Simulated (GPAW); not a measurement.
Consider SnP (I4mm).

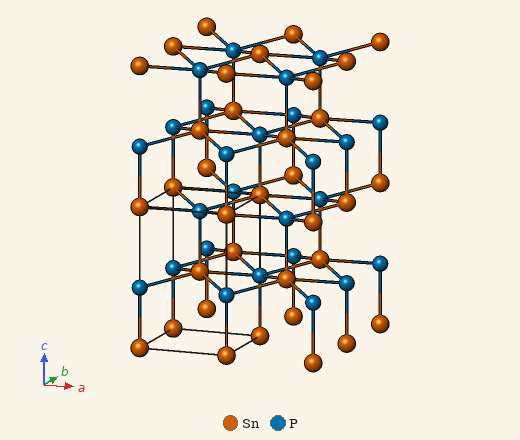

The structure (tin orange, phosphorus blue). 2×2×2 conventional cells are drawn. Some periodic images of atoms are drawn too.

```
Sn P
1.0
    -1.91550    1.91550    2.98150
     1.91550   -1.91550    2.98150
     1.91550    1.91550   -2.98150
Sn P
1 1
Direct
  0.00000 0.00000 0.00000
  0.42800 0.42800 0.00000
```

Absorber: atom 2, with 1 Sn at 2.55 Å and 4 Sn at 2.74 Å (distorted square pyramidal, site symmetry 4mm). Method: GPAW, LDA, excited-electron core hole (neutral cell), 12-atom cell with 6.8 Å between holes, 6×6×5 k points, dipole transitions, Gaussian full width 0.9 eV up to 4 eV, rising linearly to 3.5 eV at 25 eV.

Question: What does the P K edge look like?

Main maxima up to 24 eV above the zero (height): 0.5 eV (1.23), 2.9 eV (2.17), 4.0 eV (2.11) and 15.7 eV (0.85). A K edge sees empty p states on the absorber. The total-energy difference is 2146.39 eV. One term is added: -15.84 eV, since the hole is spin-paired here and a spin-polarised one costs that much less in the free atom (computed apart). The photon energy is then 2130.55 eV. The functional leaves an error in such absolute values: in the free atom LDA prices this hole 8.5 eV below PBE (computed apart), and PBE is itself good to a few eV.

The P K spectrum (energy from the lowest empty level; intensity scaled to a mean of 1 over the first 20 eV; polarised curves are means over the symmetry-equivalent atoms):

| E (eV) | isotropic | ε ⊥ c | ε ∥ c |
| --- | --- | --- | --- |
| -2.0 | 0.00 | 0.00 | 0.00 |
| -0.5 | 0.15 | 0.19 | 0.07 |
| 1.0 | 0.88 | 1.01 | 0.62 |
| 2.5 | 2.04 | 1.65 | 2.84 |
| 4.0 | 2.11 | 2.30 | 1.74 |
| 5.5 | 1.32 | 1.37 | 1.22 |
| 7.0 | 1.00 | 1.11 | 0.80 |
| 8.5 | 0.55 | 0.64 | 0.37 |
| 10.0 | 0.53 | 0.46 | 0.68 |
| 11.5 | 0.73 | 0.50 | 1.19 |
| 13.0 | 0.82 | 0.79 | 0.87 |
| 14.5 | 0.81 | 0.81 | 0.82 |
| 16.0 | 0.85 | 0.84 | 0.87 |
| 17.5 | 0.80 | 0.80 | 0.79 |
| 19.0 | 0.77 | 0.77 | 0.76 |
| 20.5 | 0.80 | 0.85 | 0.72 |
| 22.0 | 0.91 | 1.00 | 0.72 |
| 23.5 | 1.04 | 1.15 | 0.84 |
| 25.0 | 1.10 | 1.16 | 0.99 |
| 26.5 | 0.99 | 0.99 | 0.99 |
| 28.0 | 0.85 | 0.82 | 0.92 |
| 29.5 | 0.85 | 0.80 | 0.95 |

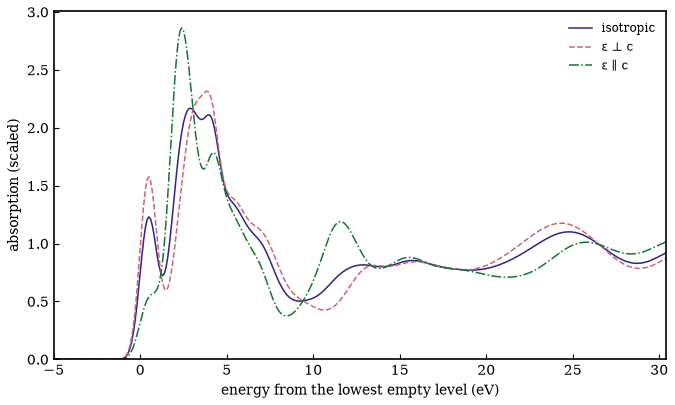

The P K edge.

The primitive cell holds an odd number of electrons, so a spin-paired run has to come out metallic; that is right for a metal, but some such compounds are magnetic or distorted insulators. The structure is a published determination, not relaxed.

Measured cost of the runs behind these results (GPAW, LDA, SnP, cutoff 430 eV), all on 4 MPI ranks of Arm Neoverse V2, shared host:

| run | atoms | k-mesh | spectrum's k-mesh | empty bands | core hole | wall time |
| --- | --- | --- | --- | --- | --- | --- |
| SCF | 2 | 9×9×9 | – | – | – | 5 s |
| core-level spectrum | 12 | 5×5×4 | 6×6×5 | 159 | XCH | 10 min |

[Banner, clock and machine lines of the logs are left out without a mark of their own.]

[Logs are printed without paths, hosts, clocks, repeated set-up lines and the standing remarks that a program may print on its own settings, such as how far it seeks lower states.]

[Hosts, paths, dates, database ids (printed as entryN), source tags and the programs' standing remarks are cut or masked in the printed files.]

[Lists of maxima count a maximum above −3 eV only where it reaches 4 % of the highest in the window and stands out from its surroundings by 2 % of it (1.5 % where it reaches 55 %); shoulders and weaker maxima are passed over, and of the rest the first, up to two pre-edge ones and the few strongest are named.]
